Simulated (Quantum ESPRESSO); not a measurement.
# AlN (F-43m): modes at Γ and the response to a field, part 2 of 2

Aim: the zone-centre modes of AlN (F-43m).

Quantum ESPRESSO 7.5; DFT LDA, scalar-relativistic, plane waves, GBRV ultrasoft pseudopotentials.

So far. Step 2 (A probe with smearing): A gap of 3.2 eV opens on this mesh, so the crystal is taken as an insulator; the start stands at -2.8 GPa. Step 4 (Ground state): The cell stands at -0.12 GPa, close enough for phonons. The relaxed cell has a = 4.349 Å (conventional setting).

## 5. Zone-centre response

At q = 0 one unit cell holds all displacements; symmetry groups them into irreducible representations that are solved one by one. The response to a field gives ε∞ and the Born charges, which polar modes need.

Contents of ph.in:

```
phonons
 &inputph
    prefix='x',
    outdir='./tmp',
    fildyn='g.dyn',
    tr2_ph=1.0d-18,
    epsil=.true.,
 /
0.000000000000 0.000000000000 0.000000000000
```

Command:

```console
OMP_NUM_THREADS=1 mpirun -n 4 ph.x -nk 4 -in ph.in > ph.out
```

The program printed:

```text
[banners, grids, parts of the stress and lines that vanish by symmetry left out]
[banner, memory and clock lines left out]
Program PHONON v.7.5

     ./tmp/x.save/

     IMPORTANT: XC functional enforced from input :
     Exchange-correlation= PZ
                           (   1   1   0   0   0   0   0)
     Any further DFT definition will be discarded
     Please, verify this is what you really want

     G-vector sticks info

     Reading collected, re-writing distributed wavefunctions in ./tmp/

     Number and degeneracy of irreps per q-point
       N         xq(1)         xq(2)         xq(3)   N irreps
       1   0.000000000   0.000000000   0.000000000       2
        3   3

     Calculation of q =    0.0000000   0.0000000   0.0000000

     phonons

     bravais-lattice index     =            0
     lattice parameter (alat)  =       5.8107  a.u.
     unit-cell volume          =     138.7308 (a.u.)^3
     number of atoms/cell      =            2
     number of atomic types    =            2
     kinetic-energy cut-off    =      55.0000  Ry
     charge density cut-off    =     440.0000  Ry
     convergence threshold     =      1.0E-18
     beta                      =       0.7000
     number of iterations used =            4
     Exchange-correlation= PZ
                           (   1   1   0   0   0   0   0)

     celldm(1)=    5.81071  celldm(2)=    0.00000  celldm(3)=    0.00000
     celldm(4)=    0.00000  celldm(5)=    0.00000  celldm(6)=    0.00000

     crystal axes: (cart. coord. in units of alat)
               a(1) = ( -0.7071  0.0000  0.7071 )
               a(2) = (  0.0000  0.7071  0.7071 )
               a(3) = ( -0.7071  0.7071  0.0000 )

     reciprocal axes: (cart. coord. in units 2 pi/alat)
               b(1) = ( -0.7071 -0.7071  0.7071 )
               b(2) = (  0.7071  0.7071  0.7071 )
               b(3) = ( -0.7071  0.7071 -0.7071 )

     Atoms inside the unit cell:

     Cartesian axes

     site n.  atom      mass           positions (alat units)
        1  Al     26.9815   tau(    1) = (    0.00000    0.00000    0.00000  )
        2  N      14.0070   tau(    2) = (   -1.06066    1.06066    1.06066  )

     Computing dynamical matrix for
                    q = (   0.0000000   0.0000000   0.0000000 )

     25 Sym.Ops. (with q -> -q+G )

     G cutoff =  376.3149  (  21595 G-vectors)     FFT grid: ( 40, 40, 40)
     G cutoff =  188.1575  (   7727 G-vectors)  smooth grid: ( 27, 27, 27)
     number of k points=    29
                       cart. coord. in units 2pi/alat
        k(    1) = (   0.0000000   0.0000000   0.0000000), wk =   0.0039062
        k(    2) = (  -0.0883883   0.0883883  -0.0883883), wk =   0.0312500
        k(    3) = (  -0.1767767   0.1767767  -0.1767767), wk =   0.0312500
        [... further k-points left out ...]

     PseudoPot. # 1 for Al read from file:
     ./pseudo/Al.upf
     Pseudo is Ultrasoft + core correction, Zval =  3.0
     Using radial grid of  893 points,  3 beta functions with:
                l(1) =   0
                l(2) =   1
                l(3) =   2
     Q(r) pseudized with  8 coefficients,  rinner =    0.900   0.900   0.900
                                                       0.900   0.900

     PseudoPot. # 2 for N  read from file:
     ./pseudo/N.upf
     Pseudo is Ultrasoft + core correction, Zval =  5.0
     Using radial grid of  729 points,  4 beta functions with:
                l(1) =   0
                l(2) =   0
                l(3) =   1
                l(4) =   1
     Q(r) pseudized with  8 coefficients,  rinner =    0.900   0.900   0.900

     Mode symmetry, T_d (-43m)  point group:

     Electric field:
     Dielectric constant
     Born effective charges as d Force / d E

     Atomic displacements:
     There are    2 irreducible representations

     Representation     1      3 modes -  To be done

     Representation     2      3 modes -  To be done

     Alpha used in Ewald sum =   2.8000

     Electric Fields Calculation

      iter #   1   av.it.:   5.6
      thresh= 1.000E-02 alpha_mix =  0.700 |ddv_scf|^2 =  3.790E-08

      iter #   2   av.it.:   9.7
      thresh= 1.947E-05 alpha_mix =  0.700 |ddv_scf|^2 =  3.197E-10

      iter #   3   av.it.:   9.9
      thresh= 1.788E-06 alpha_mix =  0.700 |ddv_scf|^2 =  2.175E-11

      iter #   4   av.it.:  10.0
      thresh= 4.664E-07 alpha_mix =  0.700 |ddv_scf|^2 =  1.770E-13

      iter #   5   av.it.:   9.2
      thresh= 4.207E-08 alpha_mix =  0.700 |ddv_scf|^2 =  3.347E-16

      iter #   6   av.it.:   9.9
      thresh= 1.830E-09 alpha_mix =  0.700 |ddv_scf|^2 =  1.672E-18

      iter #   7   av.it.:   9.9
      thresh= 1.293E-10 alpha_mix =  0.700 |ddv_scf|^2 =  1.774E-20

     End of electric fields calculation

          Dielectric constant in cartesian axis

          (       4.573513674      -0.000000000      -0.000000000 )
          (      -0.000000000       4.573513674      -0.000000000 )
          (      -0.000000000       0.000000000       4.573513674 )

          Effective charges (d Force / dE) in cartesian axis without acoustic sum rule applied (asr)

           atom    1  Al    Mean Z*:        2.54318
      Ex  (        2.54318       -0.00000        0.00000 )
      Ey  (       -0.00000        2.54318       -0.00000 )
      Ez  (        0.00000       -0.00000        2.54318 )
           atom    2  N     Mean Z*:       -2.54801
      Ex  (       -2.54801       -0.00000       -0.00000 )
      Ey  (        0.00000       -2.54801        0.00000 )
      Ez  (       -0.00000        0.00000       -2.54801 )

          Effective charges Sum: Mean:       -0.00483
             -0.00483        0.00000       -0.00000
             -0.00000       -0.00483        0.00000
             -0.00000        0.00000       -0.00483

          Effective charges (d Force / dE) in cartesian axis with asr applied:
           atom    1  Al    Mean Z*:        2.54559
      E*x (        2.54559        0.00000        0.00000 )
      E*y (       -0.00000        2.54559       -0.00000 )
      E*z (        0.00000       -0.00000        2.54559 )
           atom    2  N     Mean Z*:       -2.54559
      E*x (       -2.54559       -0.00000       -0.00000 )
      E*y (        0.00000       -2.54559        0.00000 )
      E*z (       -0.00000        0.00000       -2.54559 )

     Representation #   1 modes #   1   2   3

     Self-consistent Calculation

      iter #   1   av.it.:   6.0
      thresh= 1.000E-02 alpha_mix =  0.700 |ddv_scf|^2 =  4.251E-07

      iter #   2   av.it.:  10.1
      thresh= 6.520E-05 alpha_mix =  0.700 |ddv_scf|^2 =  3.125E-09

      iter #   3   av.it.:  10.0
      thresh= 5.590E-06 alpha_mix =  0.700 |ddv_scf|^2 =  7.906E-12

      iter #   4   av.it.:  10.2
      thresh= 2.812E-07 alpha_mix =  0.700 |ddv_scf|^2 =  5.568E-14

      iter #   5   av.it.:   9.8
      thresh= 2.360E-08 alpha_mix =  0.700 |ddv_scf|^2 =  3.692E-16

      iter #   6   av.it.:  10.0
      thresh= 1.921E-09 alpha_mix =  0.700 |ddv_scf|^2 =  5.656E-18

      iter #   7   av.it.:  10.0
      thresh= 2.378E-10 alpha_mix =  0.700 |ddv_scf|^2 =  3.699E-20

     End of self-consistent calculation

     Convergence has been achieved

     Representation #   2 modes #   4   5   6

     Self-consistent Calculation

      iter #   1   av.it.:   4.7
      thresh= 1.000E-02 alpha_mix =  0.700 |ddv_scf|^2 =  1.379E-08

      iter #   2   av.it.:   9.7
      thresh= 1.174E-05 alpha_mix =  0.700 |ddv_scf|^2 =  9.952E-10

      iter #   3   av.it.:   9.6
      thresh= 3.155E-06 alpha_mix =  0.700 |ddv_scf|^2 =  2.088E-12

      iter #   4   av.it.:   9.9
      thresh= 1.445E-07 alpha_mix =  0.700 |ddv_scf|^2 =  6.927E-14

      iter #   5   av.it.:  10.4
      thresh= 2.632E-08 alpha_mix =  0.700 |ddv_scf|^2 =  3.457E-16

      iter #   6   av.it.:  10.2
      thresh= 1.859E-09 alpha_mix =  0.700 |ddv_scf|^2 =  4.450E-18

      iter #   7   av.it.:  10.1
      thresh= 2.109E-10 alpha_mix =  0.700 |ddv_scf|^2 =  1.264E-19

     End of self-consistent calculation

     Convergence has been achieved

     Number of q in the star =    1
     List of q in the star:
          1   0.000000000   0.000000000   0.000000000

          Dielectric constant in cartesian axis

          (       4.573513674      -0.000000000      -0.000000000 )
          (      -0.000000000       4.573513674      -0.000000000 )
          (      -0.000000000       0.000000000       4.573513674 )

          Effective charges (d Force / dE) in cartesian axis without acoustic sum rule applied (asr)

           atom    1  Al    Mean Z*:        2.54318
      Ex  (        2.54318       -0.00000        0.00000 )
      Ey  (       -0.00000        2.54318       -0.00000 )
      Ez  (        0.00000       -0.00000        2.54318 )
           atom    2  N     Mean Z*:       -2.54801
      Ex  (       -2.54801       -0.00000       -0.00000 )
      Ey  (        0.00000       -2.54801        0.00000 )
      Ez  (       -0.00000        0.00000       -2.54801 )

          Effective charges Sum: Mean:       -0.00483
             -0.00483        0.00000       -0.00000
             -0.00000       -0.00483        0.00000
             -0.00000        0.00000       -0.00483

          Effective charges (d Force / dE) in cartesian axis with asr applied:
           atom    1  Al    Mean Z*:        2.54559
      E*x (        2.54559        0.00000        0.00000 )
      E*y (       -0.00000        2.54559       -0.00000 )
      E*z (        0.00000       -0.00000        2.54559 )
           atom    2  N     Mean Z*:       -2.54559
      E*x (       -2.54559       -0.00000       -0.00000 )
      E*y (        0.00000       -2.54559        0.00000 )
      E*z (       -0.00000        0.00000       -2.54559 )

     Diagonalizing the dynamical matrix

     q = (    0.000000000   0.000000000   0.000000000 )

 **************************************************************************
     freq (    1) =      -0.259438 [THz] =      -8.653927 [cm-1]
     freq (    2) =      -0.259438 [THz] =      -8.653927 [cm-1]
     freq (    3) =      -0.259438 [THz] =      -8.653927 [cm-1]
     freq (    4) =      20.009372 [THz] =     667.440795 [cm-1]
     freq (    5) =      20.009372 [THz] =     667.440795 [cm-1]
     freq (    6) =      20.009372 [THz] =     667.440795 [cm-1]
 **************************************************************************

     Mode symmetry, T_d (-43m)  point group:

     freq (   1-   3) =         -8.7  [cm-1]   --> T_2  G_15 P_4   I+R
     freq (   4-   6) =        667.4  [cm-1]   --> T_2  G_15 P_4   I+R
```

Elapsed: 15 s, on 4 MPI ranks of Intel Xeon at 2.60GHz (Ice Lake), shared host.

This step gave:

* miss of the charge sum rule: 0.004830 e
* largest acoustic frequency at the zone centre before the sum rule: -8.65 cm⁻¹
* highest optical zone-centre mode (no LO-TO term): 667.4 cm⁻¹
* lowest optical zone-centre mode: 667.4 cm⁻¹
* mean high-frequency dielectric constant: 4.574
* largest Born charge in size (third of the trace): 2.548 e

Born charge (rows field, columns displacement), before the sum rule (e), principal values of the symmetric part by kind of site:

```
atom  atoms with these values    low  middle   high   mean
 Al1                        1   2.54    2.54   2.54   2.54
  N2                        1  -2.55   -2.55  -2.55  -2.55
```

In full for Al1:

```
2.54 0.00 0.00
0.00 2.54 0.00
0.00 0.00 2.54
```

High-frequency dielectric tensor:

```
4.57 0.00 0.00
0.00 4.57 0.00
0.00 0.00 4.57
```

The acoustic modes at Γ come out as far as 8.7 cm⁻¹ from zero, where they should vanish, a small numerical error; the Born charges miss their sum rule by 0.0048 e, which is good.

## 6. Modes with the sum rule

A rigid shift of the crystal must cost nothing, but grids and finite bases break this; the acoustic sum rule is imposed before the matrix is diagonalised again. With Born charges the intensities follow, and the static dielectric tensor.

Contents of dynmat.in:

```
 &input
    fildyn='g.dyn',
    asr='simple',
    fileig='dynmat.eig',
    lperm=.true.,
 /
```

Command:

```console
dynmat.x -in dynmat.in > dynmat.out
```

The program printed:

```text
[banner, memory and clock lines left out]
Program DYNMAT v.7.5

     Reading Dynamical Matrix from file g.dyn
     ...Force constants read
     ...epsilon and Z* read
     A direction for q was not specified:TO-LO splitting will be absent

     Polarizability (A^3 units)
     multiply by 0.456377 for Clausius-Mossotti correction
         5.846040   -0.000000   -0.000000
        -0.000000    5.846040    0.000000
        -0.000000   -0.000000    5.846040

     IR activities are in (D/A)^2/amu units

# mode   [cm-1]    [THz]      IR
    1     -0.00   -0.0000    0.0000
    2      0.00    0.0000    0.0000
    3      0.00    0.0000    0.0000
    4    667.50   20.0113   16.2143
    5    667.50   20.0113   16.2143
    6    667.50   20.0113   16.2143

Electronic dielectric permittivity tensor (relative, adimensional)
         4.573514   -0.000000   -0.000000
        -0.000000    4.573514    0.000000
        -0.000000   -0.000000    4.573514

 ... with zone-center polar mode contributions
         8.348949   -0.000000    0.000000
        -0.000000    8.348949   -0.000000
         0.000000   -0.000000    8.348949
```

The job ended after 0.66 s (1 thread).

Read from the output:

- highest optical zone-centre mode (no LO-TO term): 667.5 cm⁻¹
- lowest optical zone-centre mode: 667.5 cm⁻¹
- mean static dielectric constant: 8.349

Unit eigenvectors of the mass-weighted matrix after the sum rule; no LO-TO term. The modes at Γ (shares of kinetic energy by element, %):

```
mode  frequency (cm⁻¹)  symmetry  Al %  N %
   1               0.0  acoustic    66   34
   2               0.0  acoustic    66   34
   3               0.0  acoustic    66   34
   4             667.5        T2    34   66
   5             667.5        T2    34   66
   6             667.5        T2    34   66
```

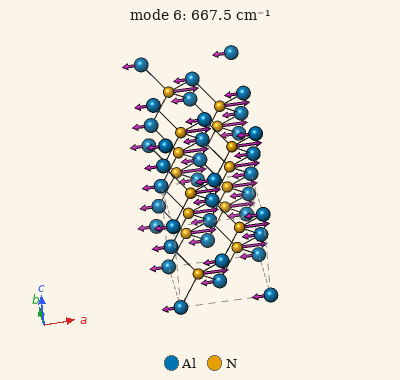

Displacement patterns of mode 6 at Γ; arrows are exaggerated. Bonds to atoms that aren't drawn are left out. 1×2×2 conventional cells are drawn. Some periodic images of atoms are drawn too.

Degenerate modes summed, no LO-TO term. Infrared lines, with heights relative to the strongest:

```
position (cm⁻¹)  lines merged  label  IR intensity, relative
            668             3     T2                     100
```

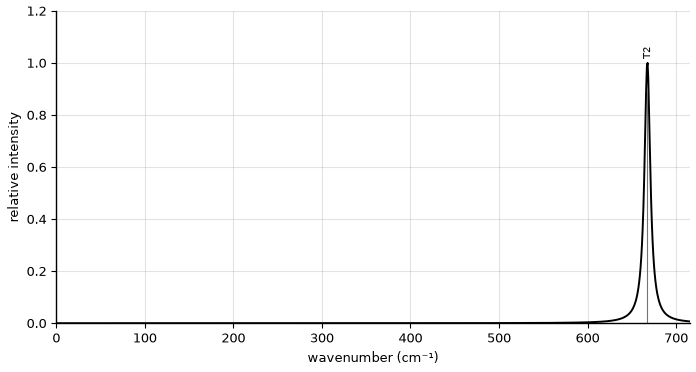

The infrared spectrum, broadened with Lorentzians of width 8 cm⁻¹; bars mark the lines.

Static dielectric tensor (ions relaxed, fixed cell):

```
8.35 0.00 0.00
0.00 8.35 0.00
0.00 0.00 8.35
```

The rule moves no optical mode by more than 0.1 cm⁻¹.

## 7. Modes along a direction of q (1 0 0)

A longitudinal polar mode sets up a macroscopic field that stiffens it; the term hangs on the direction from which q goes to zero.

Contents of dynmat.in:

```
 &input
    fildyn='g.dyn',
    asr='simple',
    fileig='dynmat.eig',
    q(1)=1.0,
    q(2)=0.0,
    q(3)=0.0,
 /
```

Command:

```console
dynmat.x -in dynmat.in > dynmat.out
```

The program printed:

```text
[banner, memory and clock lines left out]
Program DYNMAT v.7.5

     Reading Dynamical Matrix from file g.dyn
     ...Force constants read
     ...epsilon and Z* read

     Polarizability (A^3 units)
     multiply by 0.456377 for Clausius-Mossotti correction
         5.846040   -0.000000   -0.000000
        -0.000000    5.846040    0.000000
        -0.000000   -0.000000    5.846040

     IR activities are in (D/A)^2/amu units

# mode   [cm-1]    [THz]      IR
    1     -0.00   -0.0000    0.0000
    2      0.00    0.0000    0.0000
    3      0.00    0.0000    0.0000
    4    667.50   20.0113   16.2143
    5    667.50   20.0113   16.2143
    6    901.87   27.0374   16.2143
```

The job ended after 0.65 s (1 thread).

Numbers from this step:

```yaml
highest_mode_moved_by_the_lo_to_term: 901.9 cm⁻¹
```

Zone-centre frequencies as printed; negative means imaginary. Modes:

```
mode  frequency (cm⁻¹)
   1                 0
   2                 0
   3                 0
   4             667.5
   5             667.5
   6             901.9
```

The field moves one mode, from 668 to 902 cm⁻¹; the others stay.

## 8. What came out

```json
{
  "space group after relaxation": "F-43m",
  "volume per atom": "10.3 Å³",
  "gap on the k-mesh": "3.23 eV",
  "highest optical zone-centre mode (no LO-TO term)": "667.5 cm⁻¹",
  "highest mode moved by the LO-TO term": "901.9 cm⁻¹",
  "mean high-frequency dielectric constant": "4.57",
  "largest Born charge in size (third of the trace)": "2.55 e",
  "mean static dielectric constant": "8.35",
  "imaginary optical modes at the zone centre (no q mesh in this session)": "none"
}
```

At the LDA level the optical modes of AlN (F-43m) at the zone centre (no LO-TO term) lie at 668 cm⁻¹. Along the directions run, the highest mode that the macroscopic field moves lies at 902 cm⁻¹. Lattice motion raises the mean dielectric constant from 4.574 to 8.349. The Born charge of Al is 2.543 e against a formal charge of +3, somewhat under it. The Lyddane-Sachs-Teller relation holds: (ωLO/ωTO)² is 1.83 and ε₀/ε∞ is 1.83. These are harmonic frequencies at zero temperature: anharmonic shifts and linewidths and thermal expansion are left out. The structure comes from a database and need not be the phase that is stable at ambient conditions.

[Host names and launcher messages were left out of these logs when they were recorded.]

[Logs are printed without paths, hosts, clocks, repeated set-up lines and the standing remarks that a program may print on its own settings, such as how far it seeks lower states.]

[Hosts, paths, dates, database ids (printed as entryN), source tags and the programs' standing remarks are cut or masked in the printed files.]
